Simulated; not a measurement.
# C2H8BFSe: one molecule under many settings, part 2 of 2

Gaussian basis; the settings change from run to run. The steps go on from the part before.

## (7) PBEsol/aug-pcseg-2

This run has a point charge of -1.00 e beside it.

Contents of in.yaml:

```yaml
crystal:
  periodic: [false, false, false]
  atoms:
    - {symbol: C, position_ang: [-1.577853, -0.349975, -0.475894]}
    - {symbol: B, position_ang: [-0.019081, -0.346933, -0.610901]}
    - {symbol: C, position_ang: [0.950838, -1.270100, 0.199002]}
    - {symbol: F, position_ang: [0.513375, 0.397004, -1.593015]}
    - {symbol: Se, position_ang: [0.379719, 2.323330, 1.406214]}
    - {symbol: H, position_ang: [-1.910558, -0.499722, 0.552824]}
    - {symbol: H, position_ang: [-1.969994, -1.195626, -1.056883]}
    - {symbol: H, position_ang: [-2.040319, 0.553430, -0.878296]}
    - {symbol: H, position_ang: [0.639252, -1.394922, 1.237825]}
    - {symbol: H, position_ang: [1.987137, -0.927970, 0.169320]}
    - {symbol: H, position_ang: [0.929758, -2.270858, -0.253058]}
    - {symbol: H, position_ang: [1.818329, 2.072761, 1.269185]}
    - {symbol: H, position_ang: [0.319699, 2.874781, 0.048677]}
basis:
  gaussian: {orbitals: aug-pcseg-2, point_charges: [{charge: -1.00, position_ang: [6.589, 0.695, 0.994]}]}
hamiltonian: {xc: {name: PBEsol}}
```

Run with:

```console
dft run in.yaml --threads 4 --pin off --events-out ev --progress --plain --max-ram 11315MiB
```

Log:

```text
Functional definition: PBEsol
  name "PBEsol"
  cite "Perdew et al., Phys. Rev. Lett. 100, 136406 (2008) doi:10.1103/PhysRevLett.100.136406"
  cite "Perdew, Burke & Ernzerhof, Phys. Rev. Lett. 77, 3865 (1996) doi:10.1103/PhysRevLett.77.3865"
  parent pbesol
  exchange = pbesol_x
  correlation = pbesol_c
1730 factors; their error is unknown
mean field evaluation 1: about -70852.5551 eV, gradient 9.0e1 eV
mean field evaluation 2: about -70779.6267 eV, gradient 1.5e2 eV
mean field evaluation 4: about -70870.3566 eV, gradient 1.5e1 eV
mean field evaluation 8: about -70870.9951 eV, gradient 3.1e-1 eV
mean field evaluation 16: about -70870.9274 eV, gradient 1.1e-3 eV
mean field -70870.92739108 eV, -2604.4585435824 hartree, gradient 8.4e-5 eV, S^2 0.000000; 0 other end points of the search recorded, 0 dependent functions left out
reference -70870.92747162 eV, -2604.4585465420 hartree; 34, 34 occupied and 393, 393 virtual orbitals, 1730 factors
Total energy: -70870.92747162 eV, -2604.4585465420 hartree
```

Wall time 8 s (4 threads of Arm Neoverse V2, shared host); peak memory 0.86 GiB.

## (8) PBEsol/cc-pVTZ

Set apart from the defaults: atoms shaken by 0.15 Å, D3(BJ) dispersion.

Contents of in.yaml:

```yaml
crystal:
  periodic: [false, false, false]
  atoms:
    - {symbol: C, position_ang: [-1.625980, -0.526953, -0.671417]}
    - {symbol: B, position_ang: [0.098075, -0.521000, -0.434130]}
    - {symbol: C, position_ang: [0.746750, -1.219068, 0.070715]}
    - {symbol: F, position_ang: [0.362997, 0.250600, -1.872964]}
    - {symbol: Se, position_ang: [0.464290, 2.237758, 1.406105]}
    - {symbol: H, position_ang: [-1.881179, -0.748502, 0.725882]}
    - {symbol: H, position_ang: [-1.783965, -0.934176, -1.122205]}
    - {symbol: H, position_ang: [-2.007067, 0.765666, -0.641785]}
    - {symbol: H, position_ang: [0.594021, -1.263185, 1.013529]}
    - {symbol: H, position_ang: [1.985732, -1.068082, 0.075515]}
    - {symbol: H, position_ang: [0.743827, -2.211062, -0.262494]}
    - {symbol: H, position_ang: [1.766343, 2.173800, 1.204796]}
    - {symbol: H, position_ang: [0.278759, 3.041792, 0.102444]}
basis:
  gaussian: {orbitals: cc-pVTZ}
hamiltonian: {xc: {name: PBEsol}, dispersion: d3bj}
output: {forces: true}
```

Launched as before.

Log, shortened:

```text
Functional definition: PBEsol
  name "PBEsol"
  cite "Perdew et al., Phys. Rev. Lett. 100, 136406 (2008) doi:10.1103/PhysRevLett.100.136406"
  cite "Perdew, Burke & Ernzerhof, Phys. Rev. Lett. 77, 3865 (1996) doi:10.1103/PhysRevLett.77.3865"
  parent pbesol
[...]
1546 factors; their error is unknown
[...]
mean field -70848.51504165 eV, -2603.6349049322 hartree, gradient 1.5e-5 eV, S^2 0.000000; 0 other end points of the search recorded, 0 dependent functions left out
[...]
reference -70848.51508675 eV, -2603.6349065899 hartree; 34, 34 occupied and 241, 241 virtual orbitals, 1546 factors
Total energy: -70848.63103357 eV, -2603.6391675570 hartree
Atom 0 at    -1.625980    -0.526953    -0.671417 Å, force    20.999506    52.540140    60.075146 eV/Å
Atom 1 at     0.098075    -0.521000    -0.434130 Å, force   -27.968034    27.768957   -25.068597 eV/Å
[...]
Atom 3 at     0.362997     0.250600    -1.872964 Å, force     0.587478    -1.357410     3.101676 eV/Å
Atom 4 at     0.464290     2.237758     1.406105 Å, force    -5.044015     0.719921    -0.282589 eV/Å
Atom 5 at    -1.881179    -0.748502     0.725882 Å, force    -0.158272    -0.081772    -4.218715 eV/Å
Atom 6 at    -1.783965    -0.934176    -1.122205 Å, force   -19.943881   -48.343036   -53.319886 eV/Å
Atom 7 at    -2.007067     0.765666    -0.641785 Å, force     1.052825    -4.221043    -0.723888 eV/Å
Atom 8 at     0.594021    -1.263185     1.013529 Å, force    -1.407869    -0.715617     6.925491 eV/Å
Atom 9 at     1.985732    -1.068082     0.075515 Å, force    -2.526020     0.011415    -0.325077 eV/Å
Atom 10 at     0.743827    -2.211062    -0.262494 Å, force    -0.462031    -1.861079    -0.732323 eV/Å
Atom 11 at     1.766343     2.173800     1.204796 Å, force     4.877639    -0.226085    -0.762782 eV/Å
Atom 12 at     0.278759     3.041792     0.102444 Å, force     0.135395    -0.673798     0.949950 eV/Å
Dipole moment:     0.417951    -0.239454     0.572986 e Å
```

Run time: 3.5 s. Hardware: 4 threads of Arm Neoverse V2, shared host; peak memory 0.39 GiB.

Largest force 82.526 eV/Å, dipole 3.60 D.

## (9) RPBE/aug-pcseg-2

This run has multiplicity 3, coordinates scaled by 1.12, D3(BJ) dispersion.

Contents of in.yaml:

```yaml
crystal:
  periodic: [false, false, false]
  atoms:
    - {symbol: C, position_ang: [-1.767195, -0.391972, -0.533002]}
    - {symbol: B, position_ang: [-0.021371, -0.388565, -0.684209]}
    - {symbol: C, position_ang: [1.064939, -1.422512, 0.222882]}
    - {symbol: F, position_ang: [0.574980, 0.444644, -1.784177]}
    - {symbol: Se, position_ang: [0.425286, 2.602130, 1.574959]}
    - {symbol: H, position_ang: [-2.139825, -0.559689, 0.619163]}
    - {symbol: H, position_ang: [-2.206394, -1.339101, -1.183709]}
    - {symbol: H, position_ang: [-2.285157, 0.619841, -0.983692]}
    - {symbol: H, position_ang: [0.715963, -1.562313, 1.386364]}
    - {symbol: H, position_ang: [2.225593, -1.039327, 0.189639]}
    - {symbol: H, position_ang: [1.041329, -2.543361, -0.283425]}
    - {symbol: H, position_ang: [2.036528, 2.321492, 1.421487]}
    - {symbol: H, position_ang: [0.358062, 3.219754, 0.054518]}
basis:
  gaussian: {orbitals: aug-pcseg-2}
magnetization: {spin_polarized: true, initial_magnetization: 2}
hamiltonian: {xc: {name: RPBE}, dispersion: d3bj}
output: {forces: true}
```

The command is unchanged.

Log, shortened:

```text
Functional definition: RPBE
  name "RPBE"
  cite "Hammer, Hansen & Nørskov, Phys. Rev. B 59, 7413 (1999) doi:10.1103/PhysRevB.59.7413"
  cite "Perdew, Burke & Ernzerhof, Phys. Rev. Lett. 77, 3865 (1996) doi:10.1103/PhysRevLett.77.3865"
[...]
1730 factors; their error is unknown
[...]
mean field -70942.88121080 eV, -2607.1027976848 hartree, gradient 2.0e-5 eV, S^2 2.004468; 8 other end points of the search recorded, 0 dependent functions left out
[...]
reference -70942.88131648 eV, -2607.1028015684 hartree; 35, 33 occupied and 392, 394 virtual orbitals, 1730 factors
Total energy: -70943.78273439 eV, -2607.1359280658 hartree
Atom 0 at    -1.767195    -0.391972    -0.533002 Å, force    -0.132506    -0.019206    -0.123967 eV/Å
Atom 1 at    -0.021371    -0.388565    -0.684209 Å, force     0.302635     0.042854    -1.059264 eV/Å
[...]
Atom 3 at     0.574980     0.444644    -1.784177 Å, force    -1.557581    -2.107458     2.946411 eV/Å
Atom 4 at     0.425286     2.602130     1.574959 Å, force    -1.265621    -0.182181     0.913504 eV/Å
Atom 5 at    -2.139825    -0.559689     0.619163 Å, force     0.923268     0.388971    -2.651860 eV/Å
Atom 6 at    -2.206394    -1.339101    -1.183709 Å, force     1.051859     2.117919     1.454746 eV/Å
Atom 7 at    -2.285157     0.619841    -0.983692 Å, force     1.247149    -2.337502     1.048077 eV/Å
Atom 8 at     0.715963    -1.562313     1.386364 Å, force     0.762637     0.364642    -2.694844 eV/Å
Atom 9 at     2.225593    -1.039327     0.189639 Å, force    -2.721541    -0.848730     0.063279 eV/Å
Atom 10 at     1.041329    -2.543361    -0.283425 Å, force     0.000599     2.553387     1.103075 eV/Å
Atom 11 at     2.036528     2.321492     1.421487 Å, force     0.416153     0.257268    -0.837551 eV/Å
Atom 12 at     0.358062     3.219754     0.054518 Å, force     0.853201    -0.119501    -0.110903 eV/Å
Dipole moment:    -0.212418    -0.206252     0.276336 e Å
```

Wall time 2.5 min (4 threads of Arm Neoverse V2, shared host); peak memory 2.6 GiB.

Largest force 3.943 eV/Å, dipole 1.95 D, ⟨S²⟩ 2.004.

## (10) PBE-QIDH/cc-pVTZ

Set apart from the defaults: a point charge of 0.50 e beside it, high accuracy.

Contents of in.yaml:

```yaml
crystal:
  periodic: [false, false, false]
  atoms:
    - {symbol: C, position_ang: [-1.577853, -0.349975, -0.475894]}
    - {symbol: B, position_ang: [-0.019081, -0.346933, -0.610901]}
    - {symbol: C, position_ang: [0.950838, -1.270100, 0.199002]}
    - {symbol: F, position_ang: [0.513375, 0.397004, -1.593015]}
    - {symbol: Se, position_ang: [0.379719, 2.323330, 1.406214]}
    - {symbol: H, position_ang: [-1.910558, -0.499722, 0.552824]}
    - {symbol: H, position_ang: [-1.969994, -1.195626, -1.056883]}
    - {symbol: H, position_ang: [-2.040319, 0.553430, -0.878296]}
    - {symbol: H, position_ang: [0.639252, -1.394922, 1.237825]}
    - {symbol: H, position_ang: [1.987137, -0.927970, 0.169320]}
    - {symbol: H, position_ang: [0.929758, -2.270858, -0.253058]}
    - {symbol: H, position_ang: [1.818329, 2.072761, 1.269185]}
    - {symbol: H, position_ang: [0.319699, 2.874781, 0.048677]}
basis:
  gaussian: {orbitals: cc-pVTZ, point_charges: [{charge: 0.50, position_ang: [5.316, 0.755, -0.522]}]}
hamiltonian: {xc: {name: PBE-QIDH}}
accuracy: high
```

The command is unchanged.

Log, shortened:

```text
Functional definition: PBE-QIDH
  name "PBE-QIDH"
  cite "Brémond, Sancho-García, Pérez-Jiménez & Adamo, J. Chem. Phys. 141, 031101 (2014) doi:10.1063/1.4890314"
  cite "Perdew, Burke & Ernzerhof, Phys. Rev. Lett. 77, 3865 (1996) doi:10.1103/PhysRevLett.77.3865"
[...]
4905 factors; integrals over basis functions are off by at most 2.0e-8 eV
[...]
mean field -70919.24036768 eV, -2606.2340127246 hartree, gradient 2.8e-8 eV, S^2 0.000000; 0 other end points of the search recorded, 0 dependent functions left out
13 core orbitals not correlated: weight in the atoms' cores, before any rotation towards them, 1.000 or more for the frozen orbitals, at most 0.000 for the correlated occupied ones
reference -70919.24036903 eV, -2606.2340127743 hartree; 21, 21 occupied and 241, 241 virtual orbitals, 4905 factors
second order -28.90330109 eV of doubles, -0.00000000 eV of singles
Total energy: -70928.87480273 eV, -2606.5880716822 hartree
```

It took 34 s on 4 threads of Arm Neoverse V2, shared host; peak memory 2.4 GiB.

## (11) The runs in one table

```tsv
level	charge	multiplicity	geometry	functions	energy (eV)	time
wB97X-V/cc-pVDZ	-1	2	relaxed	123	-70938.513	46 s
wB97X/def2-TZVPD	0	3	shaken	280	-70945.907	1.7 min
RPBE/cc-pVTZ	-1	2	relaxed	275	-70948.461	23 s
RPA/6-31G*	1	2	shaken	111	-70863.749	10 s
LC-wPBE/pcseg-2	1	2	relaxed	275	-70931.058	13 s
PBEsol/aug-pcseg-2	0	1	relaxed, point charge	427	-70870.927	8 s
PBEsol/cc-pVTZ	0	1	shaken	275	-70848.631	3.5 s
RPBE/aug-pcseg-2	0	3	scaled	427	-70943.783	2.5 min
PBE-QIDH/cc-pVTZ	0	1	relaxed, point charge	275	-70928.875	34 s
```

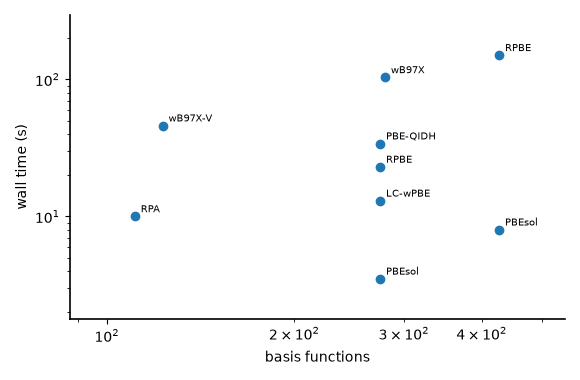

Wall time against the number of basis functions (shared host).

## (12) Results

The summary covers parts 1 to 2.

| quantity | value |
| --- | --- |
| runs | 9 |
| quickest | PBEsol/cc-pVTZ, 3.5 s |
| slowest | RPBE/aug-pcseg-2, 2.5 min |

**Reading.** The runs differ in state or geometry as well as level, so their energies can't be set against each other. Run time spans a factor of 43, from PBEsol/cc-pVTZ to RPBE/aug-pcseg-2. The jobs differ in tasks and options as well as level.
